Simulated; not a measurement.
# GaH₃+ (doublet): from Hartree-Fock to the top rungs at distance Ga1–H3 = 2.118 Å, cc-pVDZ

How much of the correlation energy of GaH₃+ (doublet) does each wave-function method recover here?

Method: cc-pVDZ, core rule «outside noble gas», up to 14 orbitals frozen; program: unnamed code, Gaussian basis.

Plan: UHF; CCSD(T) on ROHF; CCSD(T) on UHF; BCCD(T) on ROHF; CISD as a restricted active space (open shells left free, so some higher excitations enter); CCSDT(Q) on ROHF; CCSDT(Q) on UHF; CASSCF and MRCISD+Q, 3 electrons in 3 orbitals; CASSCF and NEVPT2, 3 electrons in 3 orbitals; Full CI.

37 further runs of the same task are left out: 23 for a known fault of the program, 12 that didn't finish, 2 set aside as unsound or not needed. Runs told in other sessions of the task aren't counted.

## 1. What is computed

The geometry derives from a PBE0/def2-TZVP stationary point (not a proven minimum). One bond is set to the value named and the two fragments are kept rigid. No spin-orbit coupling is included. The filled d shell of Ga may be among the frozen orbitals whatever the setting's name suggests.

4 atoms, charge 1, spin multiplicity 2.

Atoms are counted from 1 here; the program's logs count them from 0.

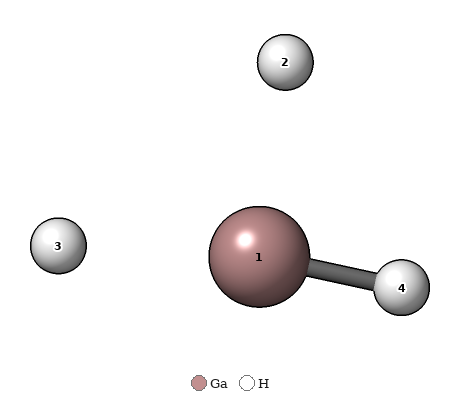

The structure; gallium pink, hydrogen white; atoms are numbered from 1 in the order of the file.

In the tables R marks a restricted open-shell determinant and U an unrestricted one; 'pair' is the active space of 3 electrons in 3 orbitals; energies count from the table's Hartree-Fock row.

## 2. UHF

Input file in.yaml:

```yaml
crystal:
  periodic: [false, false, false]
  atoms:
    - {symbol: Ga, position_ang: [0.000000, 0.024686, 0.008093]}
    - {symbol: H, position_ang: [0.000000, -2.047905, 0.008093]}
    - {symbol: H, position_ang: [0.000000, 0.193492, -2.103169]}
    - {symbol: H, position_ang: [0.000000, 0.146791, 1.535263]}
basis:
  gaussian: {orbitals: cc-pVDZ}
total_charge: 1
magnetization: {spin_polarized: true, initial_magnetization: 1}
hamiltonian: {xc: hf}
output: {orbitals: {seedname: orbitals}}
```

On the command line:

```
$ dft run in.yaml --threads 1 --pin off --events-out ev --progress --plain --max-ram 2393MiB
```

Output:

```text
Functional definition: HF
  name "HF"
  cite "Fock, Z. Phys. 61, 126 (1930) doi:10.1007/BF01340294"
  parent pbe
  exchange = exact_x
  correlation = 0
450 factors; integrals over basis functions are off by at most 1.4e-3 eV
mean field evaluation 1: about -52368.1070 eV, gradient 6.5e0 eV
mean field evaluation 2: about -52368.1121 eV, gradient 6.5e0 eV
mean field evaluation 4: about -52369.0946 eV, gradient 1.3e0 eV
mean field evaluation 8: about -52369.1842 eV, gradient 4.1e-1 eV
mean field evaluation 16: about -52362.4083 eV, gradient 1.6e1 eV
mean field -52369.21972678 eV, -1924.5333278271 hartree, gradient 9.0e-5 eV, S^2 1.007979; 0 other end points of the search recorded, 0 dependent functions left out
reference -52369.21972678 eV, -1924.5333278271 hartree; 17, 16 occupied and 25, 26 virtual orbitals, 450 factors
Total energy: -52369.21972678 eV, -1924.5333278271 hartree
```

Run time: 0.51 s. Hardware: 1 thread of Arm Neoverse V1, shared host.

From the report: ⟨S²⟩ of the determinant 1.008 (pure doublet: 0.75).

## 3. CCSD(T) on ROHF

in.yaml: that of step 2 with these lines changed.

```diff
@@ -10,4 +10,4 @@
 total_charge: 1
-magnetization: {spin_polarized: true, initial_magnetization: 1}
-hamiltonian: {xc: hf}
-output: {orbitals: {seedname: orbitals}}
+magnetization: {spin_polarized: false, initial_magnetization: 1}
+correlation: {method: ccsd_t, electrons: outside_noble_gas}
+output: {forces: true}
```

Launched as before.

Output, shortened:

```text
Functional definition: HF
  name "HF"
  cite "Fock, Z. Phys. 61, 126 (1930) doi:10.1007/BF01340294"
  parent pbe
[...]
450 factors; integrals over basis functions are off by at most 1.4e-3 eV
[...]
mean field -52369.06898339 eV, -1924.5277881096 hartree, gradient 1.9e-6 eV, S^2 0.750000; 1 other end points of the search recorded, 0 dependent functions left out
[...]
14 core orbitals not correlated: weight in the atoms' cores, before any rotation towards them, 0.998 or more for the frozen orbitals, at most 0.001 for the correlated occupied ones
reference -52369.06898339 eV, -1924.5277881096 hartree; 3, 2 occupied and 25, 26 virtual orbitals, 450 factors
second order -1.53987371 eV of doubles, -0.01388350 eV of singles
cycle   1  -1.93890465 eV  change   -3.8e-1 eV  update   6.7e-2
[...]
cycle  15  -2.22300446 eV  change   -2.0e-6 eV  update   3.1e-6
perturbative correction -0.04348013 eV, -0.0015978653 hartree
[...]
Total energy: -52371.33546798 eV, -1924.6110798821 hartree
Atom 0 at     0.000000     0.024686     0.008093 Å, force     0.000000    -0.015098    -3.136510 eV/Å
Atom 1 at     0.000000    -2.047905     0.008093 Å, force    -0.000000     0.067701    -0.133901 eV/Å
Atom 2 at     0.000000     0.193492    -2.103169 Å, force    -0.000000    -0.242996     2.718041 eV/Å
Atom 3 at     0.000000     0.146791     1.535263 Å, force    -0.000000     0.190393     0.552370 eV/Å
Dipole moment:    -0.000000    -0.154820    -0.045048 e Å
```

It took 2.1 s on 1 thread of Arm Neoverse V1, shared host.

From the report: correlation -2.2665 eV; T1 0.035; largest double amplitude 0.16.

## 4. CCSD(T) on UHF

in.yaml: that of step 3 with these lines changed.

```diff
@@ -10,3 +10,3 @@
 total_charge: 1
-magnetization: {spin_polarized: false, initial_magnetization: 1}
+magnetization: {spin_polarized: true, initial_magnetization: 1}
 correlation: {method: ccsd_t, electrons: outside_noble_gas}
```

Launched as before.

Output, shortened:

```text
Functional definition: HF
  name "HF"
  cite "Fock, Z. Phys. 61, 126 (1930) doi:10.1007/BF01340294"
  parent pbe
[...]
450 factors; integrals over basis functions are off by at most 1.4e-3 eV
[...]
mean field -52369.21972678 eV, -1924.5333278272 hartree, gradient 1.6e-6 eV, S^2 1.007960; 4 other end points of the search recorded, 0 dependent functions left out
determinant -52369.21972678 eV, -1924.5333278272 hartree, with singles and doubles -52371.29081535 eV, -1924.6094389283 hartree
determinant -52367.44804049 eV, -1924.4682195569 hartree, with singles and doubles -52369.21013772 eV, -1924.5329754358 hartree
determinant -52367.44406373 eV, -1924.4680734137 hartree, with singles and doubles -52369.27091975 eV, -1924.5352091342 hartree
determinant -52366.78738977 eV, -1924.4439410907 hartree, with singles and doubles -52369.08795804 eV, -1924.5284854152 hartree
14 core orbitals not correlated: weight in the atoms' cores, before any rotation towards them, 0.998 or more for the frozen orbitals, at most 0.001 for the correlated occupied ones
reference -52369.21972678 eV, -1924.5333278272 hartree; 3, 2 occupied and 25, 26 virtual orbitals, 450 factors
second order -1.26870830 eV of doubles, -0.00000000 eV of singles
cycle   1  -2.04984993 eV  change   -8.9e-2 eV  update   2.2e-2
[...]
cycle  16  -2.06706230 eV  change   -4.9e-7 eV  update   5.7e-7
perturbative correction -0.04414457 eV, -0.0016222831 hartree
[...]
Total energy: -52371.33093366 eV, -1924.6109132488 hartree
Atom 0 at     0.000000     0.024686     0.008093 Å, force    -0.000000    -0.031843    -3.150135 eV/Å
Atom 1 at     0.000000    -2.047905     0.008093 Å, force    -0.000000     0.082504    -0.143287 eV/Å
Atom 2 at     0.000000     0.193492    -2.103169 Å, force     0.000000    -0.248878     2.763092 eV/Å
Atom 3 at     0.000000     0.146791     1.535263 Å, force    -0.000000     0.198217     0.530330 eV/Å
Dipole moment:     0.000000    -0.152896    -0.047602 e Å
```

It took 3.2 s on 1 thread of Arm Neoverse V1, shared host.

From the report: ⟨S²⟩ of the determinant 1.008 (pure doublet: 0.75); correlation -2.1112 eV; T1 0.077; largest double amplitude 0.17.

## 5. BCCD(T) on ROHF

in.yaml: that of step 4 with these lines changed.

```diff
@@ -10,4 +10,3 @@
 total_charge: 1
-magnetization: {spin_polarized: true, initial_magnetization: 1}
-correlation: {method: ccsd_t, electrons: outside_noble_gas}
-output: {forces: true}
+magnetization: {spin_polarized: false, initial_magnetization: 1}
+correlation: {method: bccd_t, electrons: outside_noble_gas}
```

Same command.

Output, shortened:

```text
Functional definition: HF
  name "HF"
  cite "Fock, Z. Phys. 61, 126 (1930) doi:10.1007/BF01340294"
  parent pbe
[...]
450 factors; integrals over basis functions are off by at most 1.4e-3 eV
[...]
mean field -52369.06898339 eV, -1924.5277881096 hartree, gradient 1.9e-6 eV, S^2 0.750000; 1 other end points of the search recorded, 0 dependent functions left out
[...]
14 core orbitals not correlated: weight in the atoms' cores, before any rotation towards them, 0.998 or more for the frozen orbitals, at most 0.001 for the correlated occupied ones
reference -52369.06898339 eV, -1924.5277881096 hartree; 3, 2 occupied and 25, 26 virtual orbitals, 450 factors
second order -1.53987371 eV of doubles, -0.01388350 eV of singles
cycle   1  -1.95322676 eV  change   -4.0e-1 eV  update   6.8e-2
[...]
cycle  16  -2.22561507 eV  change   -2.0e-6 eV  update   3.9e-6
perturbative correction -0.04325966 eV, -0.0015897630 hartree
Total energy: -52371.33785811 eV, -1924.6111677179 hartree
```

Wall time 1.5 s (1 thread of Arm Neoverse V1, shared host).

From the report: correlation -2.2689 eV; largest double amplitude 0.15.

## 6. CISD as a restricted active space (open shells left free, so some higher excitations enter)

in.yaml: that of step 5 with these lines changed.

```diff
@@ -11,2 +11,2 @@
 magnetization: {spin_polarized: false, initial_magnetization: 1}
-correlation: {method: bccd_t, electrons: outside_noble_gas}
+correlation: {active_space: {ras: {orbitals: [2, 1, 25], electrons: 5, max_holes: 2, max_particles: 2}, fixed_orbitals: true}}
```

Launched as before.

Output:

```text
Functional definition: HF
  name "HF"
  cite "Fock, Z. Phys. 61, 126 (1930) doi:10.1007/BF01340294"
  parent pbe
  exchange = exact_x
  correlation = 0
450 factors; integrals over basis functions are off by at most 1.4e-3 eV
mean field evaluation 1: about -52368.0491 eV, gradient 7.4e0 eV
mean field evaluation 2: about -52368.0543 eV, gradient 7.4e0 eV
mean field evaluation 4: about -52369.0418 eV, gradient 1.4e0 eV
mean field evaluation 8: about -52369.0690 eV, gradient 1.6e-3 eV
mean field evaluation 16: about -52367.7475 eV, gradient 5.9e-1 eV
mean field evaluation 32: about -52367.7475 eV, gradient 5.9e-1 eV
mean field -52369.06898339 eV, -1924.5277881096 hartree, gradient 1.9e-6 eV, S^2 0.750000; 1 other end points of the search recorded, 0 dependent functions left out
reference -52369.06898339 eV, -1924.5277881096 hartree; 17, 16 occupied and 25, 26 virtual orbitals, 450 factors
state -52371.22839489 eV, -1924.6071450185 hartree
Total energy: -52371.22839489 eV, -1924.6071450185 hartree
```

It took 0.93 s on 1 thread of Arm Neoverse V1, shared host.

From the report: 4,222 determinants.

## 7. CCSDT(Q) on ROHF

in.yaml: that of step 6 with these lines changed.

```diff
@@ -11,2 +11,2 @@
 magnetization: {spin_polarized: false, initial_magnetization: 1}
-correlation: {active_space: {ras: {orbitals: [2, 1, 25], electrons: 5, max_holes: 2, max_particles: 2}, fixed_orbitals: true}}
+correlation: {method: ccsdt_q, electrons: outside_noble_gas}
```

Launched as before.

Output, shortened:

```text
Functional definition: HF
  name "HF"
  cite "Fock, Z. Phys. 61, 126 (1930) doi:10.1007/BF01340294"
  parent pbe
[...]
816 factors; integrals over basis functions are off by at most 2.1e-7 eV
[...]
mean field -52369.06905771 eV, -1924.5277908410 hartree, gradient 2.1e-6 eV, S^2 0.750000; 1 other end points of the search recorded, 0 dependent functions left out
[...]
14 core orbitals not correlated: weight in the atoms' cores, before any rotation towards them, 0.998 or more for the frozen orbitals, at most 0.001 for the correlated occupied ones
reference -52369.06905771 eV, -1924.5277908410 hartree; 3, 2 occupied and 25, 26 virtual orbitals, 816 factors
second order -1.53991522 eV of doubles, -0.01388352 eV of singles
cycle   1  -1.93892006 eV  change   -3.8e-1 eV  update   6.9e-2
[...]
cycle  21  -2.28763393 eV  change   -3.6e-7 eV  update   4.7e-7
perturbative correction -0.00148437 eV, -0.0000545497 hartree
Total energy: -52371.35817602 eV, -1924.6119143871 hartree
```

Run time: 5.5 s. Hardware: 1 thread of Arm Neoverse V1, shared host.

From the report: correlation -2.2891 eV; T1 0.039; largest double amplitude 0.16.

(Continued in part 2 of 2.)
